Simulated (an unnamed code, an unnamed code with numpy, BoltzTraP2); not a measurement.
**InP: deformation potentials from strained cells**

Wanted: volume and shear deformation potentials of InP, with elastic constants from the same runs.

Main program and level: unnamed code; DFT LDA, scalar-relativistic, plane waves, PAW.

The database entry behind the starting cell differs from later determinations by our own check (0.1 to 0.3 % short, probably kX units), so it need not match the best structure at ambient conditions.

## Step 1: The structure

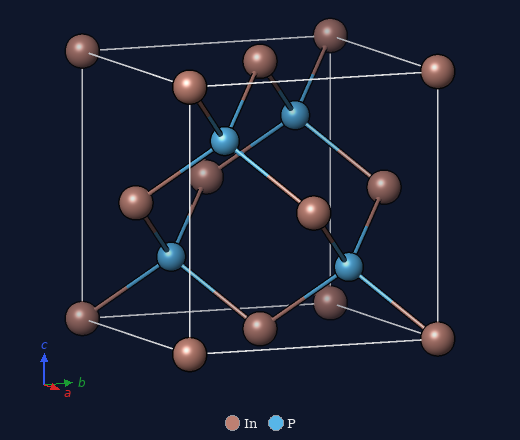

Start, viewed slightly off an axis; indium pink, phosphorus blue. This picture shows the conventional cell, with its axes. Bonds to atoms that aren't drawn are left out. Some periodic images of atoms are drawn too.

Structure file:

```cif
data_structure
_symmetry_space_group_name_H-M 'P 1'
_symmetry_Int_Tables_number 1
_cell_length_a 4.1444
_cell_length_b 4.1444
_cell_length_c 4.1444
_cell_angle_alpha 60.000
_cell_angle_beta 60.000
_cell_angle_gamma 60.000
_cell_volume 50.33
loop_
_atom_site_label
_atom_site_type_symbol
_atom_site_fract_x
_atom_site_fract_y
_atom_site_fract_z
_atom_site_occupancy
In1 In 0.00000 0.00000 0.00000 1
P2 P 0.75000 0.75000 0.75000 1
```

## Step 2: Run at the given cell

The cell keeps its given size, so that the results do not carry the functional's error in volume. Symmetry or small forces leave the ions in place.

File input.yaml:

```yaml
crystal:
  lattice:
    - [0.0, 2.9305, 2.9305]
    - [2.9305, 0.0, 2.9305]
    - [2.9305, 2.9305, 0.0]
  atoms:
    - { symbol: In, position: [0.0, 0.0, 0.0] }
    - { symbol: P, position: [0.75, 0.75, 0.75] }
kpoints:
  mp_grid: { grid: [10, 10, 10] }
hamiltonian:
  xc: lda
scf:
  occupations: { method: gaussian, width: 0.02 }
output:
  forces: true
  stress: true
  eigenvalues: true
  populations: true
  write_density: true
  write_potential: true
  elf: true
  volumetric_format: npy
```

Run with:

```bash
> dft run input.yaml --threads 2 --pin off --max-ram 5120MiB --backend cpu --events-out ev --progress --plain --runs-dir out
```

Numbers of over 12 decimals in the logs are rounded to 6 here.

Output:

```text
Engine: dft, x86_64-unknown-linux-gnu
Pseudopotentials: kind: paw
Pseudopotential: In, paw, valence charge 13, recommended cutoff 420 eV (normal), In.paw
Pseudopotential: P, paw, valence charge 5, recommended cutoff 420 eV (normal), P.paw
Functional definition: SPW92
  exchange = slater_x
  correlation = pw_c
Crystal: 2 atoms, lattice volume = 50.333 Å³
Basis set: ecut = 420 eV, 941 PW (Γ)
[...]
k-point 1: bands = [... 5 lower, -4.7006, 5.5095, 6.6135, 6.6135, 8.0718, 10.7593, 10.8897, 10.8897]
  k-point 2: bands = [... 5 lower, -4.3673, 3.9675, 6.3253, 6.3253, 8.3924, 11.2690, 11.2690, 11.3740]
  k-point 46: bands = [... 5 lower, -2.3188, 0.9987, 3.7933, 3.8170, 10.4038, 10.6556, 12.7376, 13.1745]
--- Löwdin populations: 2 sites ---
  site symbol       q [e]
     0     In     12.7527
     1      P      5.2041
  spilling = 0.002397 (of n_electrons = 18.000000)
[key lines of the parts left out:]
SCF converged after 6 iterations
Free energy (F): -6183.549331 eV
Fermi energy:    6.982906 eV
P = ⅓ Tr σ = -1.1982 GPa (-11.982 kbar)
```

Elapsed: 1.7 s, on 2 threads of Intel Xeon 6975P-C (Granite Rapids), shared host; peak memory 0.38 GiB; 3.1 s of CPU time.

Numbers from this step:

```yaml
free_energy: -6183.5493 eV
pressure: -1.198 GPa
energy_per_atom: -3091.7747 eV
volume_per_atom: 25.17 Å³
vbm_k: 0, 0, 0
cbm_k: 0, 0, 0
gap_on_the_ground_state_mesh: 0.4823 eV
direct_gap_on_the_ground_state_mesh: 0.4823 eV
```

At this level the gap is 0.48 eV on the k-mesh of the self-consistent run, which can miss the band edges.

## Step 3: Effective masses

Central differences along 13 directions give the curvature at each extremum. Two step lengths are used, which the caption names.

input.yaml, the sections that differ from step 2:

```yaml
scf:
  occupations: { method: gaussian, width: 0.01 }
  n_extra_bands: 8
output:
  eigenvalues: true
  eigenstates:
    kpoints:
      - [0.0, 0.0, 0.0]
      - [0.0, 0.003731228, 0.003731228]
      - [0.003731228, 0.0, 0.003731228]
      - [0.003731228, 0.003731228, 0.0]
      - [0.002638377, 0.002638377, 0.005276754]
      - [-0.002638377, 0.002638377, 0.0]
      - [0.002638377, 0.005276754, 0.002638377]
      - [-0.002638377, 0.0, 0.002638377]
      [... 151 more points cut here ...]
checkpoint:
  read: start.run
  write: ck
  compress: false
  write_wavefunctions: false
  write_every: 100000
# crystal, kpoints, hamiltonian: as in step 2
```

Output:

```text
[...]
Crystal: 2 atoms, lattice volume = 50.333 Å³
Basis set: ecut = 420 eV, 941 PW (Γ)
Bands: 17, of which v1, the nominal top of the filled ones, is band 9 counted from 1 (8 counted from 0)
Symmetry: 24 space group operations
[...]
k-points: 47 of 1000 (time reversal used)
[...]
--- Band table (eV; the first three rows and the last of 47) ---
  k-point 0: bands = [... 5 lower, -4.8165, 6.7414, 6.7414, 6.7414, 7.2236, 10.7000, 10.7000, 10.7000, ... 4 higher]
  k-point 1: bands = [... 5 lower, -4.7006, 5.5095, 6.6136, 6.6136, 8.0718, 10.7593, 10.8897, 10.8897, ... 4 higher]
  k-point 2: bands = [... 5 lower, -4.3672, 3.9675, 6.3253, 6.3253, 8.3924, 11.2691, 11.2691, 11.3740, ... 4 higher]
  k-point 46: bands = [... 5 lower, -2.3188, 0.9988, 3.7933, 3.8171, 10.4038, 10.6557, 12.7376, 13.1745, ... 4 higher]
[key lines of the parts left out:]
SCF converged after 3 iterations
Free energy (F): -6183.549331 eV
Fermi energy:    6.982608 eV
```

Elapsed: 3.8 s, on 2 threads; peak memory 0.37 GiB; 7.2 s of CPU time.

Numbers from this step:

```yaml
gap: 0.4823 eV
least_direct_gap_at_the_extrema: 0.4823 eV
```

Principal masses from central differences at 0.008 and 0.03 1/Å; none where several bands meet, where no mass tensor could be fitted or where the gap at the point is too small for a parabola. Band extrema:

```tsv
band	point	k1	k2	k3	valleys in the zone	degeneracy	E - E_VBM (eV)	direct gap there (eV)	m1 (m_e)	m2 (m_e)	m3 (m_e)	DOS mass of one valley (m_e)	conductivity mass (m_e)	non-parabolicity (1/eV)
conduction	Γ	0	0	0	1	1	0.4823	0.4823	0.0389	0.0389	0.0389	0.0389	0.0389	2
conduction	L	0	0	-0.5	4	1	1.308	2.298	0.132	0.132	2.15	0.335	0.192	-
valence	Γ	0	0	0	1	3	0	0.4823	-	-	-	-	-	-
```

The refined gap is 0.482 eV, within a few meV of the value on the ground-state mesh. The valence top is threefold here, which spin–orbit coupling would split.

## Step 4: Strained cell: uniform, +0.5 %

Uniform scaling of the cell gives the volume potentials and the stiffness against it.

The cell differs from the one that the last finished run ended in (a 4.144 → 4.165 Å, b 4.144 → 4.165 Å, c 4.144 → 4.165 Å).

File input.yaml:

```yaml
crystal:
  lattice:
    - [0.0, 2.9451525, 2.9451525]
    - [2.9451525, 0.0, 2.9451525]
    - [2.9451525, 2.9451525, 0.0]
  atoms:
    - { symbol: In, position: [0.0, 0.0, 0.0] }
    - { symbol: P, position: [0.75, 0.75, 0.75] }
kpoints:
  mp_grid: { grid: [8, 8, 8] }
hamiltonian:
  xc: lda
scf:
  occupations: { method: gaussian, width: 0.01 }
  n_extra_bands: 8
output:
  forces: true
  stress: true
  eigenvalues: true
  eigenstates: { kpoints: [[0.0, 0.0, 0.0], [0.0, 0.0, 0.0]] }
  write_potential: true
  volumetric_format: npy
```

Output:

```text
[...]
Crystal: 2 atoms, lattice volume = 51.092 Å³
Basis set: ecut = 420 eV, 965 PW (Γ)
Bands: 17, of which v1, the nominal top of the filled ones, is band 9 counted from 1 (8 counted from 0)
[... 1 set-up line as in the run before ...]
[...]
k-points: 29 of 512 (time reversal used)
[...]
k-point 0: bands = [... 5 lower, -4.9023, 6.5539, 6.5539, 6.5539, 6.9541, 10.5115, 10.5115, 10.5115, ... 4 higher]
  k-point 1: bands = [... 5 lower, -4.7265, 4.9341, 6.3673, 6.3673, 7.9792, 10.6409, 10.7872, 10.7872, ... 4 higher]
  k-point 2: bands = [... 5 lower, -4.2349, 3.0565, 5.9969, 5.9969, 8.1189, 11.2128, 11.2128, 11.6709, ... 4 higher]
  k-point 28: bands = [... 5 lower, -2.4680, 0.8868, 3.6116, 3.6462, 10.7303, 10.7586, 11.9175, 12.5976, ... 4 higher]
[key lines of the parts left out:]
SCF converged after 6 iterations
Free energy (F): -6183.539224 eV
Fermi energy:    6.754103 eV
P = ⅓ Tr σ = -2.1553 GPa (-21.553 kbar)
```

Run time: 1.5 s. Hardware: 2 threads; peak memory 0.35 GiB.

From the run's Fermi level; bands 1 to 9 are filled. Levels at the listed points:

```tsv
k1	k2	k3	band 7 (eV)	band 8 (eV)	band 9 (eV)	band 10 (eV)	band 11 (eV)	band 12 (eV)
0	0	0	-0.2002	-0.2002	-0.2002	0.2	3.757	3.757
0	0	0	-0.2002	-0.2002	-0.2002	0.2	3.757	3.757
```

The pressure is -2.16 GPa.

The run ends at a pressure of -2.16 GPa.

## Step 5: Strained cell: uniform, -0.5 %

The same strain reversed: the difference of the two runs gives the linear term.

The cell differs from the one that the last finished run ended in (a 4.165 → 4.124 Å, b 4.165 → 4.124 Å, c 4.165 → 4.124 Å).

input.yaml: that of step 4 with these lines changed.

```diff
@@ -2,5 +2,5 @@
   lattice:
-    - [0.0, 2.9451525, 2.9451525]
-    - [2.9451525, 0.0, 2.9451525]
-    - [2.9451525, 2.9451525, 0.0]
+    - [0.0, 2.9158475, 2.9158475]
+    - [2.9158475, 0.0, 2.9158475]
+    - [2.9158475, 2.9158475, 0.0]
   atoms:
```

Output:

```text
[...]
Crystal: 2 atoms, lattice volume = 49.582 Å³
Basis set: ecut = 420 eV, 941 PW (Γ)
Bands: 17, of which v1, the nominal top of the filled ones, is band 9 counted from 1 (8 counted from 0)
[... 1 set-up line as in the run before ...]
[...]
k-points: 29 of 512 (time reversal used)
[...]
k-point 0: bands = [... 5 lower, -4.7269, 6.9358, 6.9358, 6.9358, 7.4990, 10.8924, 10.8924, 10.8924, ... 4 higher]
  k-point 1: bands = [... 5 lower, -4.5425, 5.3249, 6.7393, 6.7393, 8.4753, 11.0488, 11.1790, 11.1790, ... 4 higher]
  k-point 2: bands = [... 5 lower, -4.0261, 3.3827, 6.3516, 6.3516, 8.5851, 11.6144, 11.6144, 12.1377, ... 4 higher]
  k-point 28: bands = [... 5 lower, -2.1471, 1.1456, 3.8676, 3.8922, 11.1167, 11.2613, 12.3760, 12.9793, ... 4 higher]
[key lines of the parts left out:]
SCF converged after 6 iterations
Free energy (F): -6183.550503 eV
Fermi energy:    7.217489 eV
P = ⅓ Tr σ = -0.1842 GPa (-1.842 kbar)
```

Elapsed: 1.6 s, on 2 threads; peak memory 0.35 GiB; 2.6 s of CPU time.

From the run's Fermi level; bands 1 to 9 are filled. Levels at the listed points:

```tsv
k1	k2	k3	band 7 (eV)	band 8 (eV)	band 9 (eV)	band 10 (eV)	band 11 (eV)	band 12 (eV)
0	0	0	-0.2817	-0.2817	-0.2817	0.2815	3.675	3.675
0	0	0	-0.2817	-0.2817	-0.2817	0.2815	3.675	3.675
```

The pressure is -0.18 GPa.

The run ends at a pressure of -0.18 GPa.

## Step 6: Strained cell: along z, +0.5 %

A stretch along z lowers the symmetry: it can split degenerate edges and shift valleys on the z axis against those on x and y.

The cell differs from the one that the last finished run ended in (a 4.124 → 4.155 Å, b 4.124 → 4.155 Å, c 4.124 → 4.144 Å).

input.yaml: that of step 5 with these lines changed.

```diff
@@ -2,5 +2,5 @@
   lattice:
-    - [0.0, 2.9158475, 2.9158475]
-    - [2.9158475, 0.0, 2.9158475]
-    - [2.9158475, 2.9158475, 0.0]
+    - [0.0, 2.9305, 2.9451525]
+    - [2.9305, 0.0, 2.9451525]
+    - [2.9305, 2.9305, 0.0]
   atoms:
```

Output:

```text
[...]
Crystal: 2 atoms, lattice volume = 50.585 Å³
Basis set: ecut = 420 eV, 965 PW (Γ)
Bands: 17, of which v1, the nominal top of the filled ones, is band 9 counted from 1 (8 counted from 0)
Symmetry: 8 space group operations
[...]
k-points: 59 of 512 (time reversal used)
[...]
k-point 0: bands = [... 5 lower, -4.8444, 6.6633, 6.6874, 6.6874, 7.1337, 10.6345, 10.6345, 10.6427, ... 4 higher]
  k-point 1: bands = [... 5 lower, -4.6658, 5.0630, 6.4801, 6.4991, 8.1425, 10.7740, 10.9153, 10.9190, ... 4 higher]
  k-point 2: bands = [... 5 lower, -4.1660, 3.1640, 6.1009, 6.1262, 8.2724, 11.3380, 11.3517, 11.8255, ... 4 higher]
  k-point 58: bands = [... 5 lower, -2.4547, 0.8048, 4.3569, 4.3569, 8.3053, 8.8255, 15.5992, 16.0624, ... 4 higher]
[key lines of the parts left out:]
SCF converged after 6 iterations
Free energy (F): -6183.544936 eV
Fermi energy:    6.910586 eV
P = ⅓ Tr σ = -1.5313 GPa (-15.313 kbar)
```

It took 2.9 s on 2 threads; peak memory 0.39 GiB.

From the run's Fermi level; bands 1 to 9 are filled. Levels at the listed points:

```tsv
k1	k2	k3	band 7 (eV)	band 8 (eV)	band 9 (eV)	band 10 (eV)	band 11 (eV)	band 12 (eV)
0	0	0	-0.2472	-0.2232	-0.2232	0.2231	3.724	3.724
0	0	0	-0.2472	-0.2232	-0.2232	0.2231	3.724	3.724
```

The run ends at a pressure of -1.53 GPa.

## Step 7: Strained cell: along z, -0.5 %

The opposite sign, so that central differences cancel the even orders.

The cell differs from the one that the last finished run ended in (a 4.155 → 4.134 Å, b 4.155 → 4.134 Å, γ 59.8 → 60.2°).

input.yaml: that of step 6 with these lines changed.

```diff
@@ -2,4 +2,4 @@
   lattice:
-    - [0.0, 2.9305, 2.9451525]
-    - [2.9305, 0.0, 2.9451525]
+    - [0.0, 2.9305, 2.9158475]
+    - [2.9305, 0.0, 2.9158475]
     - [2.9305, 2.9305, 0.0]
```

Output:

```text
[...]
Crystal: 2 atoms, lattice volume = 50.082 Å³
Basis set: ecut = 420 eV, 941 PW (Γ)
Bands: 17, of which v1, the nominal top of the filled ones, is band 9 counted from 1 (8 counted from 0)
[... 1 set-up line as in the run before ...]
[...]
k-points: 59 of 512 (time reversal used)
[...]
k-point 0: bands = [... 5 lower, -4.7859, 6.7987, 6.7987, 6.8226, 7.3154, 10.7588, 10.7669, 10.7669, ... 4 higher]
  k-point 1: bands = [... 5 lower, -4.6045, 5.1933, 6.6041, 6.6231, 8.3078, 10.9098, 11.0473, 11.0483, ... 4 higher]
  k-point 2: bands = [... 5 lower, -4.0965, 3.2727, 6.2190, 6.2445, 8.4278, 11.4724, 11.4850, 11.9811, ... 4 higher]
  k-point 58: bands = [... 5 lower, -2.3279, 0.9302, 4.4124, 4.4124, 8.3799, 8.8921, 15.8524, 16.2514, ... 4 higher]
[key lines of the parts left out:]
SCF converged after 6 iterations
Free energy (F): -6183.548732 eV
Fermi energy:    7.069003 eV
P = ⅓ Tr σ = -0.8749 GPa (-8.749 kbar)
```

Run time: 2.8 s. Hardware: 2 threads; peak memory 0.39 GiB; 5 s of CPU time.

From the run's Fermi level; bands 1 to 9 are filled. Levels at the listed points:

```tsv
k1	k2	k3	band 7 (eV)	band 8 (eV)	band 9 (eV)	band 10 (eV)	band 11 (eV)	band 12 (eV)
0	0	0	-0.2703	-0.2703	-0.2464	0.2464	3.69	3.698
0	0	0	-0.2703	-0.2703	-0.2464	0.2464	3.69	3.698
```

The run ends at a pressure of -0.87 GPa.

## Step 8: Strained cell: shear along [111], +0.5 %

A shear along [111] gives the trigonal potential and C44. The ions follow it, since the sublattices can shift against each other.

The cell differs from the one that the last finished run ended in (a 4.134 → 4.165 Å, b 4.134 → 4.165 Å, c 4.144 → 4.165 Å, α 59.9 → 59.3°, β 59.9 → 59.3°, γ 60.2 → 59.3°).

input.yaml, the sections that differ from step 7:

```yaml
crystal:
  lattice:
    - [0.029305, 2.9451525, 2.9451525]
    - [2.9451525, 0.029305, 2.9451525]
    - [2.9451525, 2.9451525, 0.029305]
  atoms:
    - { symbol: In, position: [0.0, 0.0, 0.0] }
    - { symbol: P, position: [0.75, 0.75, 0.75] }
relax:
  adjacent_minimum: "off"
  f_tol: 0.002
  max_steps: 30
# kpoints, hamiltonian, scf, output: as in step 7
```

Output:

```text
[...]
k-point 64: bands = [... 5 lower, -3.1148, 0.8678, 5.8131, 5.8131, 8.1777, 11.5158, 11.5158, 13.6556, ... 4 higher]
--- Relaxed structure (3 steps of the walk, 3 accepted, 0 SCFs on fresh bases) ---
  F+E_penalty+E_count = -6183.54511240 eV   max|allowed force component| = 5.828e-4 eV/Å
  atoms:
    - { symbol: In, position: [-0.000810542, -0.000810542, -0.000810542] }
    - { symbol: P, position: [0.750811, 0.750811, 0.750811] }
[key lines of the parts left out:]
SCF converged after 2 iterations
Free energy (F): -6183.545112 eV
Fermi energy:    6.998810 eV
P = ⅓ Tr σ = -1.2041 GPa (-12.041 kbar)
```

Elapsed: 6.6 s, on 2 threads; peak memory 0.41 GiB; 12 s of CPU time.

From the run's Fermi level; bands 1 to 9 are filled. Levels at the listed points:

```tsv
k1	k2	k3	band 7 (eV)	band 8 (eV)	band 9 (eV)	band 10 (eV)	band 11 (eV)	band 12 (eV)
0	0	0	-0.322	-0.2221	-0.2221	0.2219	3.603	3.757
0	0	0	-0.322	-0.2221	-0.2221	0.2219	3.603	3.757
```

The relaxation ends 0.5 meV an atom lower, with a largest force component of 5.8e-4 eV/Å.

## Step 9: Strained cell: shear along [111], -0.5 %

The opposite sign, so that central differences cancel the even orders.

The cell differs from the one that the last finished run ended in (a 4.165 → 4.124 Å, b 4.165 → 4.124 Å, c 4.165 → 4.124 Å, α 59.3 → 60.7°, β 59.3 → 60.7°, γ 59.3 → 60.7°).

input.yaml: that of step 8 with these lines changed.

```diff
@@ -2,5 +2,5 @@
   lattice:
-    - [0.029305, 2.9451525, 2.9451525]
-    - [2.9451525, 0.029305, 2.9451525]
-    - [2.9451525, 2.9451525, 0.029305]
+    - [-0.029305, 2.9158475, 2.9158475]
+    - [2.9158475, -0.029305, 2.9158475]
+    - [2.9158475, 2.9158475, -0.029305]
   atoms:
```

Output:

```text
[...]
Crystal: 2 atoms, lattice volume = 50.329 Å³
Basis set: ecut = 420 eV, 959 PW (Γ)
Bands: 17, of which v1, the nominal top of the filled ones, is band 9 counted from 1 (8 counted from 0)
Symmetry: 6 space group operations
[...]
k-points: 65 of 512 (time reversal used)
[...]
k-point 64: bands = [... 5 lower, -3.0068, 0.9419, 5.6946, 5.6946, 7.9239, 11.3687, 11.3687, 13.6209, ... 4 higher]
--- Relaxed structure (3 steps of the walk, 3 accepted, 0 SCFs on fresh bases) ---
  F+E_penalty+E_count = -6183.54513057 eV   max|allowed force component| = 1.141e-3 eV/Å
  atoms:
    - { symbol: In, position: [0.000832502, 0.000832502, 0.000832502] }
    - { symbol: P, position: [0.749167, 0.749167, 0.749167] }
[key lines of the parts left out:]
SCF converged after 2 iterations
Free energy (F): -6183.545131 eV
Fermi energy:    7.012878 eV
P = ⅓ Tr σ = -1.2039 GPa (-12.039 kbar)
```

It took 5.5 s on 2 threads; peak memory 0.42 GiB; 10 s of CPU time.

From the run's Fermi level; bands 1 to 9 are filled. Levels at the listed points:

```tsv
k1	k2	k3	band 7 (eV)	band 8 (eV)	band 9 (eV)	band 10 (eV)	band 11 (eV)	band 12 (eV)
0	0	0	-0.3002	-0.3002	-0.2085	0.2085	3.636	3.636
0	0	0	-0.3002	-0.3002	-0.2085	0.2085	3.636	3.636
```

The relaxation ends 0.6 meV an atom lower, with a largest force component of 0.0011 eV/Å.

## Step 10: Deformation potentials

Levels of different cells share no zero. Differences between bands need none; single edges are taken against the potential at the nuclei and a deep semicore band.

This step: DFT LDA, scalar-relativistic, plane waves, PAW (unnamed code with numpy post-processing).

This step gave:

```yaml
bulk_modulus: 65.7 GPa
conduction_volume_potential: -8.049 eV, from the deepest semicore band
valence_volume_potential: -2.616 eV, from the deepest semicore band
c11: 95.4 GPa
c12: 50.8 GPa
c44: 45 GPa
shear_deformation_potential_b: -1.599 eV (Bir-Pikus, valence band at Γ)
shear_deformation_potential_d: -3.688 eV (Bir-Pikus, valence band at Γ)
volume_deformation_potential_of_the_gap: -5.433 eV, dE_gap/dlnV
pressure_coefficient_of_the_gap: 82.7 meV/GPa
```

Central differences at +-0.005; hydro per unit volume strain; trig: xy = yz = xz; mean over a degenerate set; potential at the nuclei: smooth potential under a Gaussian of 0.2 Å, mean over atoms; neither reference gives absolute potentials. Deformation, by row:

```tsv
strain	band	point	kx (Å⁻¹)	ky (Å⁻¹)	kz (Å⁻¹)	dE/d(strain), from the electrostatic potential at the nuclei (eV)	the same from the deepest semicore band (eV)	lowest branch less the mean (eV)	highest branch less the mean (eV)
hydro	conduction	Γ	0	0	0	-6.359	-8.049	-	-
hydro	valence	Γ	0	0	0	-0.926	-2.616	0	0
zz	conduction	Γ	0	0	0	-6.372	-8.056	-	-
zz	valence	Γ	0	0	0	-0.932	-2.616	-3.197	1.599
trig	conduction	Γ	0	0	0	-0.067	-0.067	-	-
trig	valence	Γ	0	0	0	0.019	0.019	-12.78	6.389
```

One per cent more volume, by uniform scaling, moves the gap of 0.48 eV by -54 meV.

## Step 11: Results

```json
{"bulk modulus": "65.7 GPa", "conduction volume potential": "-8.049 eV, from the deepest semicore band", "valence volume potential": "-2.616 eV, from the deepest semicore band", "C11": "95.4 GPa", "C12": "50.8 GPa", "C44": "45 GPa", "shear deformation potential b": "-1.599 eV (Bir-Pikus, valence band at Γ)", "shear deformation potential d": "-3.688 eV (Bir-Pikus, valence band at Γ)", "volume deformation potential of the gap": "-5.433 eV, dE_gap/dlnV", "pressure coefficient of the gap": "82.7 meV/GPa"}
```

In words: The gap changes by -5.43 eV per unit of uniform volume strain, and by 83 meV per GPa of hydrostatic pressure. Uniform shrinking of the cell opens the gap. Differences between bands need no reference. Shifts of a single edge depend on the reference, and neither one used here is absolute. Spin–orbit coupling is left out, which can shift and split bands of the heavier elements. The cell is held at the given size, where this functional leaves a pressure of -1.2 GPa; gaps, masses and elastic constants belong to that cell.

[Launcher and loader lines and one remark on files are left out of these logs.]

[Logs are printed without paths, hosts, clocks, repeated set-up lines and the standing remarks that a program may print on its own settings, such as how far it seeks lower states.]

[Hosts, paths, dates, database ids (printed as entryN), source tags and the programs' standing remarks are cut or masked in the printed files.]
